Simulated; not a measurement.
Single-point calculation, with input and output: W

System: W (Pmmn, 2 atoms in the cell).
Method: DFT PBEsol, scalar-relativistic, plane waves, PAW, no spin polarisation.

The structure derives from an entry of the Crystallography Open Database. It belongs to a series of runs on one base structure; here: mode 4 (88.2 1/cm) frozen in, largest displacement +0.175 A. Figures and captions count atoms from 1; the log counts them from 0 in places.

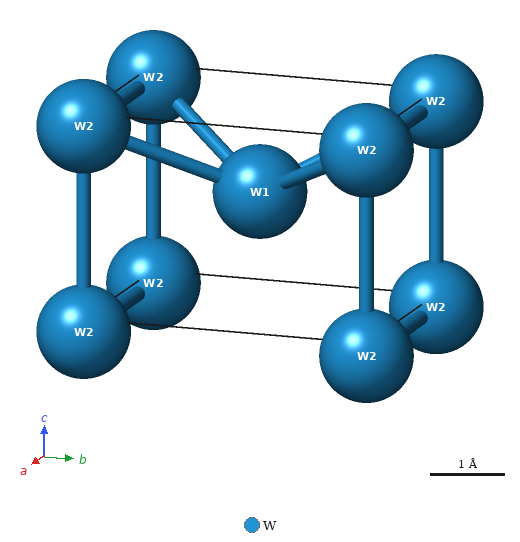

**Figure 1.** The input geometry (ball-and-stick view of the cell of the calculation, set on other vectors, seen slightly off an axis; atoms are numbered from 1 in the order of the input). An atom can appear more than once, as a periodic image.

### The input
```yaml
crystal:
  lattice:
    - [0.0, -2.03, -2.03]
    - [0.0, 2.03, -2.03]
    - [4.06, 0.0, 0.0]
  atoms:
    - { symbol: W, position: [0.5609574811, 0.5, 0.5] }
    - { symbol: W, position: [-0.0609574811, 0.0, 0.0] }
basis:
  ecutwfc: 420
kpoints:
  mp_grid: { grid: [16, 16, 12] }
hamiltonian:
  xc: pbesol
scf:
  occupations: { method: gaussian, width: 0.15 }
output:
  forces: true
  stress: true
  eigenvalues: true
  write_density: true
  write_potential: true
  elf: true
  volumetric_format: npy
```

Launched with:
```bash
dft run input.yaml --threads 2 --pin off --max-ram 5120MiB --backend cpu --events-out ev --progress --plain --runs-dir out
```

### What the program printed
```
Engine: dft, aarch64-unknown-linux-gnu
Pseudopotentials: kind: paw
Pseudopotential: W, paw, valence charge 14, recommended cutoff 420 eV (normal), W.paw
Functional definition: PBEsol
  exchange = pbesol_x
  correlation = pbesol_c
Crystal: 2 atoms, lattice volume = 33.462 Å³
Basis set: ecut = 420 eV, 673 PW (Γ), exchange–correlation on 40×40×60 points (8 copies of the dense FFT grid, shifted against one another)
Bands: 18, of which v1, the nominal top of the filled ones, is band 14 counted from 1 (13 counted from 0)
Symmetry: 8 space group operations
Space group: Pmmn (ITA 59), of the structure as read, at distance tolerance 3.2e-5 Å
k-points: 567 of 3072
Non-local potential: W, projectors of the file, l = 0: 3, l = 1: 2, l = 2: 2, l = 3: 1
PAW form: soft (Blöchl's): semilocal exchange-correlation on the pseudo side does not see the compensation charge
PAW frozen core: W, regenerated for the run's functional, and the local potential with it (the file was generated under x = pbe(κ = 0.804, μ = 0.2195149727645171), c = pbe(β = 0.06672455060314922))
PAW one-centre angular grid: W, 590 points (default); XC on 64 Gauss nodes
Initial density: superposition of atomic densities (neutral atoms: chi_scale 0, normalization atom), corrected by the library's trained network
Initial wavefunctions: pseudopotential atomic-orbital guess
Functional: x = pbesol(κ = 0.804, μ = 0.12345679012345678), c = pbesol(β = 0.046)
SCF iter   1: F=—  HF=-20511.948278 eV  |F-HF|=—  |Δ(HF+E_count)|=         —  Δρ=4.17e-3  dr2=3.16e-3  ethr=1.77e-3  ⟨swp⟩=4.9  Hψ=42266  notcnv=0
preconditioner: auto → none  [metal: Δε(μ)=0.002 eV  Ē_g=5.162 eV  σ=0.150 eV  W_gap=0.01  n_scr=6 (ndim 8)  ℏωp=22.2 eV  f_vac=0.000  D(μ)=2.06/eV (n_scr^D=20)  sad-step TF]
SCF iter   2: F=—  HF=-20511.948532 eV  |F-HF|=—  |Δ(HF+E_count)|=   2.54e-4  Δρ=2.46e-3  dr2=1.29e-3  ethr=1.13e-5  ⟨swp⟩=1.8  Hψ=17426  notcnv=0
SCF iter   3: F=—  HF=-20511.948272 eV  |F-HF|=—  |Δ(HF+E_count)|=   2.60e-4  Δρ=3.38e-4  dr2=3.29e-5  ethr=4.61e-6  ⟨swp⟩=2.0  Hψ=13785  notcnv=0
SCF iter   4: F=—  HF=-20511.948238 eV  |F-HF|=—  |Δ(HF+E_count)|=   3.44e-5  Δρ=7.45e-5  dr2=6.30e-7  ethr=1.18e-7  ⟨swp⟩=2.1  Hψ=16767  notcnv=0
iter 5 did not close the SCF: its close was put off for the readings that it lacked (scf_convergence_deferred on its scf_iter line)
SCF iter   5: F=-20511.948238 eV  HF=-20511.948238 eV  |F-HF|=4.54e-9  |Δ(HF+E_count)|=   4.36e-8  Δρ=7.99e-6  dr2=1.38e-8  ethr=2.25e-9  ⟨swp⟩=2.7  Hψ=18647  notcnv=0
SCF iter   6: F=-20511.948238 eV  HF=-20511.948238 eV  |F-HF|=4.84e-10  |Δ(HF+E_count)|=  6.69e-10  Δρ=1.84e-6  dr2=7.09e-10  ethr=4.91e-11  ⟨swp⟩=5.7  Hψ=58629  notcnv=0
SCF 1 converged in 6 iterations: F = -20511.948238 eV  dr2 = 7.09e-10
  greatest PAW one-centre occupation: 1.000 electrons in one spin orbital (limit 2), on the W atom at site 1 (counted from 0), in its partial waves of l = 0
```

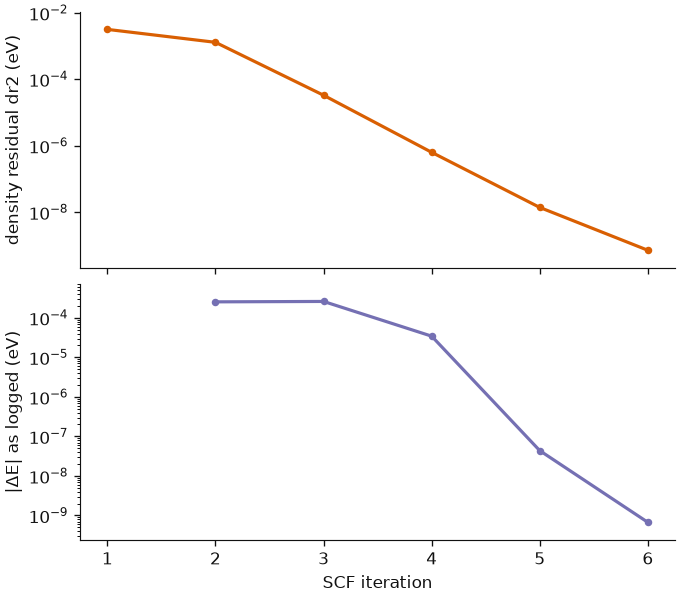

**Figure 2.** Convergence of the self-consistent field: density residual dr2 and size of the energy change against the SCF iteration. The residual falls at every step.

```
SCF converged after 6 iterations
Free energy (F): -20511.948238 eV
Harris-Foulkes:  -20511.948238 eV  (|F-HF|=4.84e-10)
Internal energy: -20511.925020 eV  (E = F + TS)
E sigma→0 (E₀):  -20511.936629 eV
Entropy (-TS):   -0.023218 eV (-11.609 meV/atom)
Fermi energy:    20.718154 eV
--- Per-component energies (eV) ---
  E_band       = -200.819654
  E_kinetic    = 897.673811
  E_local      = -1301.814385  (includes V_loc(G=0)·N_el)
  E_nonlocal   = 7.229490
  E_hartree    = 462.741467
  E_xc         = -528.871423
  E_vxc        = -475.255612  (∫ρ·V_xc dr)
  E_paw        = -16872.097590  (= ΣΔE_a)
  E_vpaw       = -254.135131  (= ΣTr[D̂ρ^β])
  E_aug_tail   = -0.000123  (compensation charges beyond the density's cutoff)
  E_ewald      = -3177.229851
  E_core_change = 0.443584  (= ΣΔE_core)
  E_smearing   = -0.023218  (= −TS)
  E_closure    = 0.000000  (closes the sum)
  Σ components = -20511.948238   (vs F -20511.948238, Δ=0.00e0)
--- Forces (eV/Å), atoms counted from 1 ---
  atom   1  W      0.00000000     0.54626819     0.54626819
  atom   2  W      0.00000000    -0.54626819    -0.54626819
  max |Σ_I F_I| component: 0.00e0 eV/Å
--- Stress (GPa, compression-positive) ---
       -4.297103       0.000000      -0.000000
        0.000000      -8.328153      -9.752334
       -0.000000      -9.752334      -8.328153
  P = ⅓ Tr σ = -6.9845 GPa (-69.845 kbar)
--- Band table (eV; the first three rows and the last of 567) ---
  k-point 0: bands = ["-52.9098", "-52.7482", "-17.6907", "-17.0288", "-16.9645", "-16.6653", "-16.5556", "-16.4785", "11.7870", "15.2828", "16.4518", "19.6280", "19.8016", "20.6773", "22.9522", "23.3985", "23.6997", "24.9554"]
  k-point 1: bands = ["-52.9071", "-52.7509", "-17.6742", "-17.0210", "-16.9647", "-16.6679", "-16.5639", "-16.4958", "11.8879", "15.3203", "16.4736", "19.5171", "19.8647", "20.7555", "22.8034", "23.3683", "23.4071", "24.9783"]
  k-point 2: bands = ["-52.8991", "-52.7591", "-17.6257", "-16.9980", "-16.9675", "-16.6757", "-16.5882", "-16.5442", "12.1852", "15.4152", "16.5442", "19.2190", "20.0527", "20.9736", "22.4003", "22.5708", "23.4195", "24.9711"]
  k-point 566: bands = ["-52.7631", "-52.7631", "-17.5009", "-17.5009", "-17.3285", "-17.3285", "-16.7906", "-16.7906", "16.7150", "16.7150", "18.2981", "18.2981", "19.2015", "19.2015", "22.3630", "22.3630", "26.2715", "26.2715"]
```

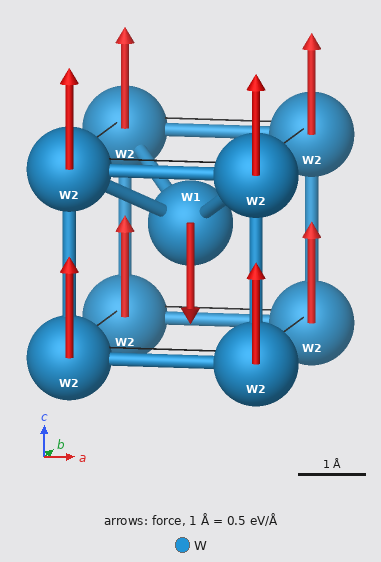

**Figure 3.** Forces on the atoms as red arrows (ball-and-stick view of the cell of the calculation, set on other vectors, seen slightly off an axis; atoms are numbered from 1 in the order of the input). The largest act on W1, W2 (0.77 eV/Å). The geometry is not a stationary point of this energy.

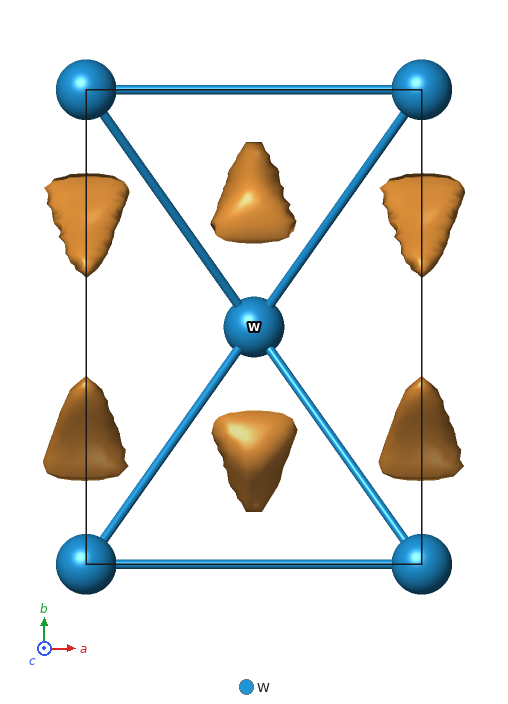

**Figure 4.** Isosurface of the electron localisation function at 0.5 (orange), seen along the c axis. Only the valence region is drawn (cores and ρ < 0.01 e/Å³ removed). Sticks mark near contacts. The outline is the cell set on symmetry axes. Profiles from the grid: W–W (2.71 Å): the ELF is about 0.40 at the midpoint, as expected for metallic bonding. The fields are those of the smooth PAW valence density.

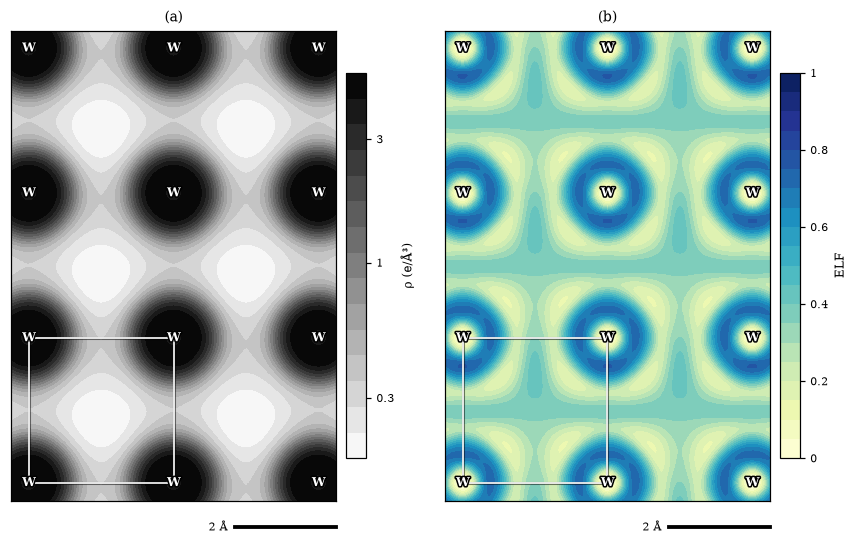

**Figure 5.** (a) valence pseudo-density; (b) ELF on the (010) plane of the conventional cell. Atoms in the plane: W. W–W (2.87 Å): ρ is about 0.35 e/Å³ halfway; the ELF is about 0.35 at the midpoint (nearly free electrons, as in a simple metal). Away from the nuclei the density in this plane falls to 0.18 e/Å³ at its lowest. The strong features right at W lie inside the PAW spheres (semicore, d or f shells) and say nothing about bonding.

### Results in brief

| quantity | value |
| --- | --- |
| outcome | converged |
| space group (tolerance 0.01 Å) | Pmmn (59) |
| electrons treated | 28 |
| free energy | −20511.9482 eV |
| Fermi energy | 20.718 eV |
| gap on the k-point mesh | none (metallic) |
| pressure | −6.98 GPa |
| largest force (length of the vector) | 0.773 eV/Å |
| hardware | 2 threads of Arm Neoverse V2, 24 GiB of memory available, shared host |
| wall time | 8.9 s (CPU time 17 s) |
| peak memory | 0.53 GiB |

### Remarks

Spin–orbit coupling is left out, which matters for W. The cell is under a tension of 7.0 GPa at this level, so it is not at its equilibrium volume.
